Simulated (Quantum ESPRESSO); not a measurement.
# CaS (Oldhamite): functionals and potentials for phonons, part 2 of 4

Wanted: the same phonon run on CaS (Oldhamite) at several levels.

Quantum ESPRESSO 7.5; DFT LDA, scalar-relativistic, plane waves, PseudoDojo norm-conserving pseudopotentials.

So far. Step 2 (A first look): A gap of 2.1 eV opens on this mesh, so the crystal is taken as an insulator; the start stands at -3.9 GPa. Step 4 (Self-consistent run for the response): The cell stands at -0.0030 GPa, close enough for phonons.

The database entry behind the starting cell differs from later determinations by our own check (0.1 to 0.3 % short, probably kX units), so it need not match the best structure at ambient conditions.

## Step 5: Linear response at Γ

At q = 0 one unit cell holds all displacements; symmetry groups them into irreducible representations that are solved one by one. The response to a field gives ε∞ and the Born charges, which polar modes need.

The input, ph.in:

```
phonons
&INPUTPH
  prefix = 'x'
  outdir = './tmp'
  fildyn = 'g.dyn'
  tr2_ph = 1.0d-18
  epsil  = .true.
/
0.000000000000 0.000000000000 0.000000000000
```

Command:

```console
> OMP_NUM_THREADS=1 mpirun -n 4 ph.x -nk 4 -in ph.in > ph.out
```

The program printed:

```text
[banners, grids, parts of the stress and lines that vanish by symmetry left out]
[banner, memory and clock lines left out]
Program PHONON v.7.5

     ./tmp/x.save/

     IMPORTANT: XC functional enforced from input :
     Exchange-correlation= PW
                           (   1   4   0   0   0   0   0)
     Any further DFT definition will be discarded
     Please, verify this is what you really want

     G-vector sticks info

     Reading collected, re-writing distributed wavefunctions in ./tmp/

     Number and degeneracy of irreps per q-point
       N         xq(1)         xq(2)         xq(3)   N irreps
       1   0.000000000   0.000000000   0.000000000       2
        3   3

     Calculation of q =    0.0000000   0.0000000   0.0000000

     phonons

     bravais-lattice index     =            0
     lattice parameter (alat)  =       7.4324  a.u.
     unit-cell volume          =     290.3197 (a.u.)^3
     number of atoms/cell      =            2
     number of atomic types    =            2
     kinetic-energy cut-off    =      72.0000  Ry
     charge density cut-off    =     288.0000  Ry
     convergence threshold     =      1.0E-18
     beta                      =       0.7000
     number of iterations used =            4
     Exchange-correlation= PW
                           (   1   4   0   0   0   0   0)

     celldm(1)=    7.43242  celldm(2)=    0.00000  celldm(3)=    0.00000
     celldm(4)=    0.00000  celldm(5)=    0.00000  celldm(6)=    0.00000

     crystal axes: (cart. coord. in units of alat)
               a(1) = (  0.0000  0.7071  0.7071 )
               a(2) = (  0.7071  0.0000  0.7071 )
               a(3) = (  0.7071  0.7071  0.0000 )

     reciprocal axes: (cart. coord. in units 2 pi/alat)
               b(1) = ( -0.7071  0.7071  0.7071 )
               b(2) = (  0.7071 -0.7071  0.7071 )
               b(3) = (  0.7071  0.7071 -0.7071 )

     Atoms inside the unit cell:

     Cartesian axes

     site n.  atom      mass           positions (alat units)
        1  Ca     40.0780   tau(    1) = (    0.00000    0.00000    0.00000  )
        2  S      32.0600   tau(    2) = (    0.70711    0.70711    0.70711  )

     Computing dynamical matrix for
                    q = (   0.0000000   0.0000000   0.0000000 )

     49 Sym.Ops. (with q -> -q+G )

     G cutoff =  402.9895  (  23973 G-vectors)     FFT grid: ( 45, 45, 45)
     number of k points=    29
                       cart. coord. in units 2pi/alat
        k(    1) = (   0.0000000   0.0000000   0.0000000), wk =   0.0039062
        k(    2) = (   0.0883883   0.0883883  -0.0883883), wk =   0.0312500
        k(    3) = (   0.1767767   0.1767767  -0.1767767), wk =   0.0312500
        [... further k-points left out ...]

     PseudoPot. # 1 for Ca read from file:
     ./pseudo/Ca.upf
     Pseudo is Norm-conserving + core correction, Zval = 10.0
     Using radial grid of 1724 points,  6 beta functions with:
                l(1) =   0
                l(2) =   0
                l(3) =   1
                l(4) =   1
                l(5) =   2
                l(6) =   2

     PseudoPot. # 2 for S  read from file:
     ./pseudo/S.upf
     Pseudo is Norm-conserving + core correction, Zval =  6.0
     Using radial grid of 1132 points,  6 beta functions with:
                l(1) =   0
                l(2) =   0
                l(3) =   1
                l(4) =   1
                l(5) =   2
                l(6) =   2

     Mode symmetry, O_h (m-3m)  point group:

     Electric field:
     Dielectric constant
     Born effective charges as d Force / d E

     Atomic displacements:
     There are    2 irreducible representations

     Representation     1      3 modes -  To be done

     Representation     2      3 modes -  To be done

     Alpha used in Ewald sum =   2.8000

     Electric Fields Calculation

      iter #   1   av.it.:   8.0
      thresh= 1.000E-02 alpha_mix =  0.700 |ddv_scf|^2 =  1.722E-07

      iter #   2   av.it.:  14.2
      thresh= 4.149E-05 alpha_mix =  0.700 |ddv_scf|^2 =  2.270E-08

      iter #   3   av.it.:  13.6
      thresh= 1.507E-05 alpha_mix =  0.700 |ddv_scf|^2 =  1.781E-10

      iter #   4   av.it.:  14.4
      thresh= 1.335E-06 alpha_mix =  0.700 |ddv_scf|^2 =  1.530E-11

      iter #   5   av.it.:  14.3
      thresh= 3.911E-07 alpha_mix =  0.700 |ddv_scf|^2 =  2.227E-13

      iter #   6   av.it.:  13.8
      thresh= 4.719E-08 alpha_mix =  0.700 |ddv_scf|^2 =  7.469E-16

      iter #   7   av.it.:  14.0
      thresh= 2.733E-09 alpha_mix =  0.700 |ddv_scf|^2 =  3.293E-17

      iter #   8   av.it.:  14.1
      thresh= 5.739E-10 alpha_mix =  0.700 |ddv_scf|^2 =  4.186E-20

     End of electric fields calculation

          Dielectric constant in cartesian axis

          (       5.424893847       0.000000000       0.000000000 )
          (       0.000000000       5.424893847      -0.000000000 )
          (       0.000000000      -0.000000000       5.424893847 )

          Effective charges (d Force / dE) in cartesian axis without acoustic sum rule applied (asr)

           atom    1  Ca    Mean Z*:        2.35704
      Ex  (        2.35704        0.00000        0.00000 )
      Ey  (        0.00000        2.35704        0.00000 )
      Ez  (       -0.00000        0.00000        2.35704 )
           atom    2  S     Mean Z*:       -2.36082
      Ex  (       -2.36082       -0.00000       -0.00000 )
      Ey  (       -0.00000       -2.36082       -0.00000 )
      Ez  (       -0.00000       -0.00000       -2.36082 )

          Effective charges Sum: Mean:       -0.00378
             -0.00378       -0.00000       -0.00000
             -0.00000       -0.00378       -0.00000
             -0.00000       -0.00000       -0.00378

          Effective charges (d Force / dE) in cartesian axis with asr applied:
           atom    1  Ca    Mean Z*:        2.35893
      E*x (        2.35893        0.00000        0.00000 )
      E*y (        0.00000        2.35893        0.00000 )
      E*z (        0.00000        0.00000        2.35893 )
           atom    2  S     Mean Z*:       -2.35893
      E*x (       -2.35893       -0.00000       -0.00000 )
      E*y (       -0.00000       -2.35893       -0.00000 )
      E*z (       -0.00000       -0.00000       -2.35893 )

     Representation #   1 modes #   1   2   3

     Self-consistent Calculation

      iter #   1   av.it.:   7.0
      thresh= 1.000E-02 alpha_mix =  0.700 |ddv_scf|^2 =  1.345E-07

      iter #   2   av.it.:  14.3
      thresh= 3.667E-05 alpha_mix =  0.700 |ddv_scf|^2 =  2.146E-08

      iter #   3   av.it.:  14.3
      thresh= 1.465E-05 alpha_mix =  0.700 |ddv_scf|^2 =  2.128E-10

      iter #   4   av.it.:  14.5
      thresh= 1.459E-06 alpha_mix =  0.700 |ddv_scf|^2 =  1.114E-11

      iter #   5   av.it.:  14.5
      thresh= 3.337E-07 alpha_mix =  0.700 |ddv_scf|^2 =  1.384E-13

      iter #   6   av.it.:  14.3
      thresh= 3.720E-08 alpha_mix =  0.700 |ddv_scf|^2 =  5.566E-16

[...]
End of self-consistent calculation

     Convergence has been achieved

     Representation #   2 modes #   4   5   6

     Self-consistent Calculation

[...]
iter #   2   av.it.:  15.0
      thresh= 9.500E-05 alpha_mix =  0.700 |ddv_scf|^2 =  1.672E-07

      iter #   3   av.it.:  14.7
      thresh= 4.089E-05 alpha_mix =  0.700 |ddv_scf|^2 =  1.143E-09

      iter #   4   av.it.:  14.7
      thresh= 3.381E-06 alpha_mix =  0.700 |ddv_scf|^2 =  4.545E-11

      iter #   5   av.it.:  14.8
      thresh= 6.741E-07 alpha_mix =  0.700 |ddv_scf|^2 =  9.069E-13

      iter #   6   av.it.:  14.6
      thresh= 9.523E-08 alpha_mix =  0.700 |ddv_scf|^2 =  1.370E-15

      iter #   7   av.it.:  14.2
      thresh= 3.701E-09 alpha_mix =  0.700 |ddv_scf|^2 =  5.398E-17

      iter #   8   av.it.:  14.5
      thresh= 7.347E-10 alpha_mix =  0.700 |ddv_scf|^2 =  1.242E-20

     End of self-consistent calculation

     Convergence has been achieved

     Number of q in the star =    1
     List of q in the star:
          1   0.000000000   0.000000000   0.000000000

          Dielectric constant in cartesian axis

          (       5.424893847       0.000000000       0.000000000 )
          (       0.000000000       5.424893847      -0.000000000 )
          (       0.000000000      -0.000000000       5.424893847 )

          Effective charges (d Force / dE) in cartesian axis without acoustic sum rule applied (asr)

           atom    1  Ca    Mean Z*:        2.35704
      Ex  (        2.35704        0.00000        0.00000 )
      Ey  (        0.00000        2.35704        0.00000 )
      Ez  (       -0.00000        0.00000        2.35704 )
           atom    2  S     Mean Z*:       -2.36082
      Ex  (       -2.36082       -0.00000       -0.00000 )
      Ey  (       -0.00000       -2.36082       -0.00000 )
      Ez  (       -0.00000       -0.00000       -2.36082 )

          Effective charges Sum: Mean:       -0.00378
             -0.00378       -0.00000       -0.00000
             -0.00000       -0.00378       -0.00000
             -0.00000       -0.00000       -0.00378

          Effective charges (d Force / dE) in cartesian axis with asr applied:
           atom    1  Ca    Mean Z*:        2.35893
      E*x (        2.35893        0.00000        0.00000 )
      E*y (        0.00000        2.35893        0.00000 )
      E*z (        0.00000        0.00000        2.35893 )
           atom    2  S     Mean Z*:       -2.35893
      E*x (       -2.35893       -0.00000       -0.00000 )
      E*y (       -0.00000       -2.35893       -0.00000 )
      E*z (       -0.00000       -0.00000       -2.35893 )

     Diagonalizing the dynamical matrix

     q = (    0.000000000   0.000000000   0.000000000 )

 **************************************************************************
     freq (    1) =       0.029879 [THz] =       0.996667 [cm-1]
     freq (    2) =       0.029879 [THz] =       0.996667 [cm-1]
     freq (    3) =       0.029879 [THz] =       0.996667 [cm-1]
     freq (    4) =       7.272335 [THz] =     242.578987 [cm-1]
     freq (    5) =       7.272335 [THz] =     242.578987 [cm-1]
     freq (    6) =       7.272335 [THz] =     242.578987 [cm-1]
 **************************************************************************

     Mode symmetry, O_h (m-3m)  point group:

     freq (   1-   3) =          1.0  [cm-1]   --> T_1u G_15  G_4- I
     freq (   4-   6) =        242.6  [cm-1]   --> T_1u G_15  G_4- I
```

Wall time 2.5 min (4 MPI ranks of Intel Xeon at 2.70GHz, shared host); 10 min of CPU time.

This step gave:

| Quantity | Value |
| --- | --- |
| miss of the charge sum rule | 0.003780 e |
| largest acoustic frequency at the zone centre before the sum rule | 1 cm⁻¹ |
| highest optical zone-centre mode (no LO-TO term) | 242.6 cm⁻¹ |
| lowest optical zone-centre mode | 242.6 cm⁻¹ |
| mean high-frequency dielectric constant | 5.425 |
| largest Born charge in size (third of the trace) | 2.361 e |

Born charge (rows field, columns displacement), before the sum rule (e), principal values of the symmetric part by kind of site:

| atom | atoms with these values | low | middle | high | mean |
| --- | --- | --- | --- | --- | --- |
| Ca1 | 1 | 2.36 | 2.36 | 2.36 | 2.36 |
| S2 | 1 | -2.36 | -2.36 | -2.36 | -2.36 |

In full for Ca1:

```
2.36 0.00 0.00
0.00 2.36 0.00
0.00 0.00 2.36
```

High-frequency dielectric tensor:

```
5.42 0.00 0.00
0.00 5.42 0.00
0.00 0.00 5.42
```

The acoustic modes at Γ come out as far as 1.0 cm⁻¹ from zero, where they should vanish, a small numerical error; the Born charges miss their sum rule by 0.0038 e, which is good.

## Step 6: Modes with the sum rule

A rigid shift of the crystal must cost nothing, but grids and finite bases break this; the acoustic sum rule is imposed before the matrix is diagonalised again. With Born charges the intensities follow, and the static dielectric tensor.

The input, dynmat.in:

```
&INPUT
  fildyn = 'g.dyn'
  asr    = 'simple'
  fileig = 'dynmat.eig'
  lperm  = .true.
/
```

Command:

```console
> dynmat.x -in dynmat.in > dynmat.out
```

The program printed:

```text
[banner, memory and clock lines left out]
Program DYNMAT v.7.5

     Reading Dynamical Matrix from file g.dyn
     ...Force constants read
     ...epsilon and Z* read
     A direction for q was not specified:TO-LO splitting will be absent

     Polarizability (A^3 units)
     multiply by 0.404046 for Clausius-Mossotti correction
        15.148616    0.000000    0.000000
         0.000000   15.148616   -0.000000
         0.000000   -0.000000   15.148616

     IR activities are in (D/A)^2/amu units

# mode   [cm-1]    [THz]      IR
    1     -0.00   -0.0000    0.0000
    2      0.00    0.0000    0.0000
    3      0.00    0.0000    0.0000
    4    242.58    7.2723    7.2076
    5    242.58    7.2723    7.2076
    6    242.58    7.2723    7.2076

Electronic dielectric permittivity tensor (relative, adimensional)
         5.424894    0.000000    0.000000
         0.000000    5.424894   -0.000000
         0.000000   -0.000000    5.424894

 ... with zone-center polar mode contributions
        11.497364   -0.000000    0.000000
        -0.000000   11.497364   -0.000000
         0.000000   -0.000000   11.497364
```

Wall time 0.73 s (1 thread).

Numbers from this step:

* mean static dielectric constant: 11.50

Unit eigenvectors of the mass-weighted matrix after the sum rule; no LO-TO term. The modes at Γ (shares of kinetic energy by element, %):

| mode | frequency (cm⁻¹) | symmetry | Ca % | S % |
| --- | --- | --- | --- | --- |
| 1 | 0.0 | acoustic | 56 | 44 |
| 2 | 0.0 | acoustic | 56 | 44 |
| 3 | 0.0 | acoustic | 56 | 44 |
| 4 | 242.6 | T1u | 44 | 56 |
| 5 | 242.6 | T1u | 44 | 56 |
| 6 | 242.6 | T1u | 44 | 56 |

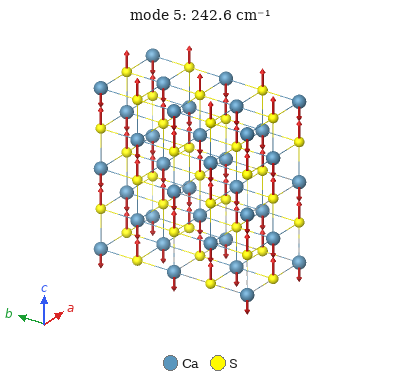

Displacement patterns of mode 5 at Γ; arrows are exaggerated. 1×2×2 conventional cells are drawn. Some periodic images of atoms are drawn too.

Degenerate modes summed, no LO-TO term. Lines of the infrared spectrum (strongest = 100):

| position (cm⁻¹) | lines merged | label | IR intensity, relative |
| --- | --- | --- | --- |
| 243 | 3 | T1u | 100 |

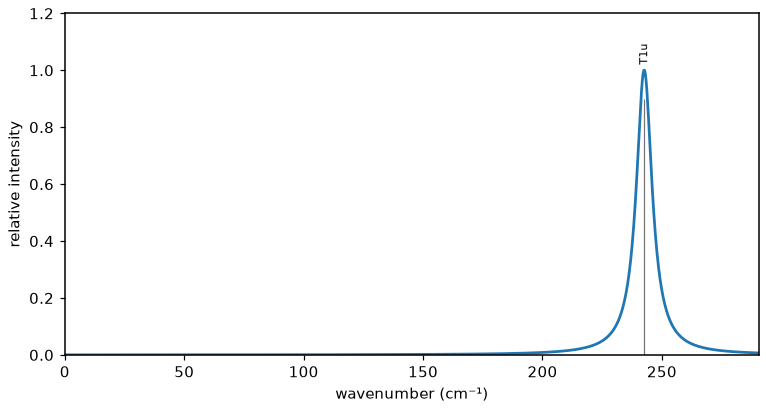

The infrared spectrum, broadened with Lorentzians of width 8 cm⁻¹; bars mark the lines.

Static dielectric tensor (ions relaxed, fixed cell):

```
11.50  0.00  0.00
 0.00 11.50  0.00
 0.00  0.00 11.50
```

The rule moves no optical mode by more than 0.1 cm⁻¹.

## Step 7: Modes along a direction of q (1 0 0)

A longitudinal polar mode sets up a macroscopic field that stiffens it; the term hangs on the direction from which q goes to zero.

The input, dynmat.in:

```
&INPUT
  fildyn = 'g.dyn'
  asr    = 'simple'
  fileig = 'dynmat.eig'
  q(1)   = 1.0
  q(2)   = 0.0
  q(3)   = 0.0
/
```

Command:

```console
> dynmat.x -in dynmat.in > dynmat.out
```

The program printed:

```text
[banner, memory and clock lines left out]
Program DYNMAT v.7.5

     Reading Dynamical Matrix from file g.dyn
     ...Force constants read
     ...epsilon and Z* read

     Polarizability (A^3 units)
     multiply by 0.404046 for Clausius-Mossotti correction
        15.148616    0.000000    0.000000
         0.000000   15.148616   -0.000000
         0.000000   -0.000000   15.148616

     IR activities are in (D/A)^2/amu units

# mode   [cm-1]    [THz]      IR
    1     -0.00   -0.0000    0.0000
    2     -0.00   -0.0000    0.0000
    3      0.00    0.0000    0.0000
    4    242.58    7.2723    7.2076
    5    242.58    7.2723    7.2076
    6    353.15   10.5870    7.2076
```

Elapsed: 0.71 s, on 1 thread.

Numbers from this step:

| Quantity | Value |
| --- | --- |
| highest mode moved by the LO-TO term | 353.1 cm⁻¹ |

Zone-centre frequencies as printed; negative means imaginary. Modes:

| mode | frequency (cm⁻¹) |
| --- | --- |
| 1 | 0 |
| 2 | 0 |
| 3 | 0 |
| 4 | 242.6 |
| 5 | 242.6 |
| 6 | 353.1 |

The field moves one mode, from 243 to 353 cm⁻¹; the others stay.

## Step 8: Relaxation, PBE, PseudoDojo NC

Each level has its own equilibrium cell, and frequencies belong to that cell.

The potential files change with the level, under the same file names as before.

This step: DFT PBE, scalar-relativistic, plane waves, PseudoDojo norm-conserving pseudopotentials (Quantum ESPRESSO 7.5).

The input, relax.in:

```
&CONTROL
  calculation   = 'vc-relax'
  prefix        = 'x'
  outdir        = './tmp'
  pseudo_dir    = './pseudo'
  tprnfor       = .true.
  tstress       = .true.
  forc_conv_thr = 2.0d-05
  etot_conv_thr = 1.0d-07
  nstep         = 40
/
&SYSTEM
  ibrav       = 0
  nat         = 2
  ntyp        = 2
  ecutwfc     = 82
  occupations = 'fixed'
  nbnd        = 10
/
&ELECTRONS
  conv_thr         = 1.0d-11
  mixing_beta      = 0.7
  electron_maxstep = 100
/
&IONS
/
&CELL
  press_conv_thr = 0.2
/
ATOMIC_SPECIES
 Ca     40.0780  Ca.upf
 S      32.0600  S.upf
CELL_PARAMETERS angstrom
     0.000000000    2.781100291    2.781100291
     2.781100291    0.000000000    2.781100291
     2.781100291    2.781100291    0.000000000
ATOMIC_POSITIONS crystal
 Ca     0.000000000   0.000000000   0.000000000
 S      0.500000000   0.500000000   0.500000000
K_POINTS automatic
 8 8 8 0 0 0
```

Command:

```console
> OMP_NUM_THREADS=1 mpirun -n 4 pw.x -nk 4 -in relax.in > relax.out
```

The program printed:

```text
[banners, grids, parts of the stress and lines that vanish by symmetry left out]
[banner, memory and clock lines left out]
Program PWSCF v.7.5

[...]
kinetic-energy cutoff     =      82.0000  Ry
     charge density cutoff     =     328.0000  Ry
     scf convergence threshold =      1.0E-11
[...]
energy convergence thresh.=      1.0E-07
     force convergence thresh. =      2.0E-05
     press convergence thresh. =      2.0E-01
     Exchange-correlation= PBE
                           (   1   4   3   4   0   0   0)
[...]
48 Sym. Ops., with inversion, found
[...]
number of k points=    29
[...]
c_bands:  1 eigenvalues not converged
[...]
End of self-consistent calculation
[...]
highest occupied, lowest unoccupied level (ev):     6.8051    8.9945
!    total energy              =     -99.74671050 Ry
[...]
48 Sym. Ops., with inversion, found
[...]
number of k points=    29
[...]
c_bands:  2 eigenvalues not converged
     c_bands:  2 eigenvalues not converged
     c_bands:  2 eigenvalues not converged
     c_bands:  1 eigenvalues not converged
     c_bands:  1 eigenvalues not converged
     c_bands:  2 eigenvalues not converged
     c_bands:  2 eigenvalues not converged
[...]
End of self-consistent calculation
[...]
highest occupied, lowest unoccupied level (ev):     5.9581    8.3401
!    total energy              =     -99.75069393 Ry
[...]
convergence has been achieved in  20 iterations
[...]
atom    1 type  1   force =     0.00000000   -0.00000000   -0.00000000
     atom    2 type  2   force =     0.00000000   -0.00000000    0.00000000
     Total force =     0.000000     Total SCF correction =     0.000000
[...]
total   stress  (Ry/bohr**3)                   (kbar)     P=        0.02
[...]
XML data file, charge density, pseudopotentials, collected wavefunctions
```

Wall time 63 s (4 MPI ranks); 4.1 min of CPU time.

Relaxation path:

| step | energy less that of the first step (eV) | largest force (eV/Å) | pressure (GPa) | volume (Å³) |
| --- | --- | --- | --- | --- |
| 1 | 0.0000 | 0.0000 | 5.27 | 43.02 |
| 2 | -0.0310 | 0.0000 | 3.29 | 44.19 |
| 3 | -0.0498 | 0.0000 | 1.36 | 45.49 |
| 4 | -0.0541 | 0.0000 | 0.10 | 46.46 |
| 5 | -0.0542 | 0.0000 | 0.00 | 46.54 |
| 6 | -0.0542 | 0.0000 | 0.00 | 46.54 |
| 7 | -0.0542 | 0.0000 | 0.00 | 46.54 |

| conventional cell, symmetrised | before | after | change |
| --- | --- | --- | --- |
| a (Å) | 5.562 | 5.710 | +2.7 % |
| b (Å) | 5.562 | 5.710 | +2.7 % |
| c (Å) | 5.562 | 5.710 | +2.7 % |
| volume (Å³/atom) | 21.51 | 23.27 | +8.2 % |

Final coordinates:

```
CELL_PARAMETERS angstrom
0.00000 2.85495 2.85495
2.85495 0.00000 2.85495
2.85495 2.85495 0.00000
ATOMIC_POSITIONS crystal
Ca 0.00000 0.00000 0.00000
S 0.50000 0.50000 0.50000
```

Read from the output:

| Quantity | Value |
| --- | --- |
| volume per atom | 23.27 Å³ |
| pressure | 0.002 GPa |
| gap on the k-mesh | 2.382 eV |

The volume changes by +8.2 % from the cell with which this run began.

(Part 2 of 4 ends here.)

[Host names and launcher messages were left out of these logs when they were recorded.]

[Logs are printed without paths, hosts, clocks, repeated set-up lines and the standing remarks that a program may print on its own settings, such as how far it seeks lower states.]

[Hosts, paths, dates, database ids (printed as entryN), source tags and the programs' standing remarks are cut or masked in the printed files.]
